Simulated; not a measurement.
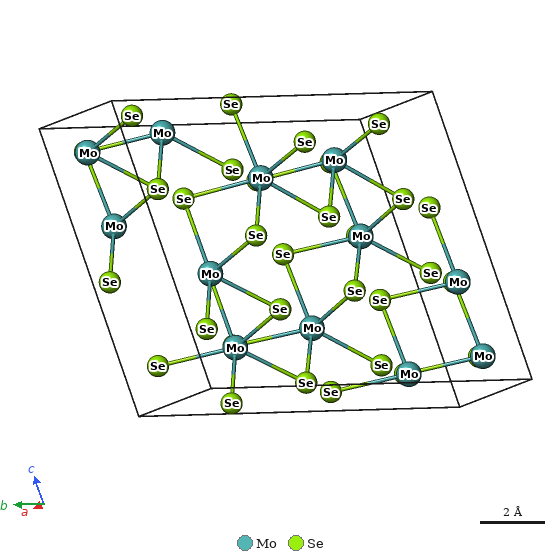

This ball-and-stick model is shown from a general direction. One supercell is framed, with atoms on its boundary repeated. The host is MoSe2, in a cell of 39 sites, and the cell carries a charge of -2.

Identify the point defect.

Answer. A molybdenum vacancy. Around the empty site lie six Se at about 2.5 Å.

Electronic-structure method: unnamed code, DFT PBE, scalar-relativistic, plane waves, PAW. Parameters: a 420 eV plane-wave basis, a 2×2×2 mesh of k-points, Gaussian smearing of 0.01 eV, collinear spins.

Is there a net spin in the supercell?

Answer. Yes, 4.0 μB in the cell.

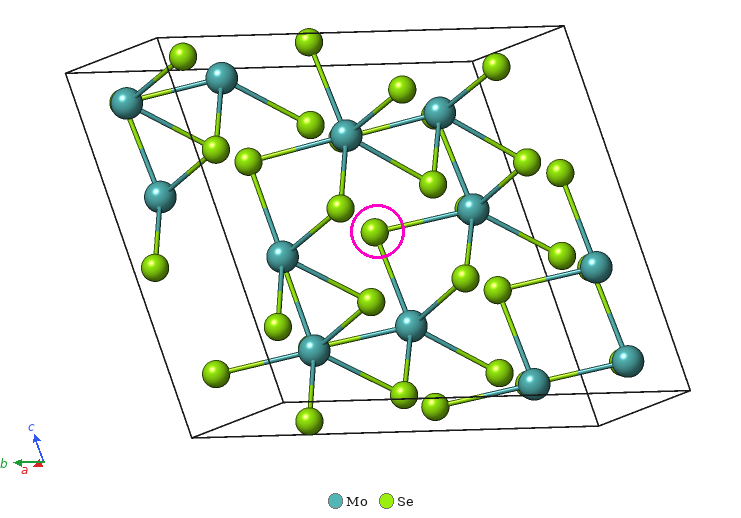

The same cell with a ring at the defect's site.

The atoms were relaxed in the host's cell with DFT PBE, scalar-relativistic, plane waves, PAW.

The PBE relaxation behind this (38 atoms in its input) needed 83 s (wall time) on 4 threads of Intel Xeon 6975P-C (Granite Rapids), with a peak memory of 5.8 GiB. The machine was shared, and the program was a development build.
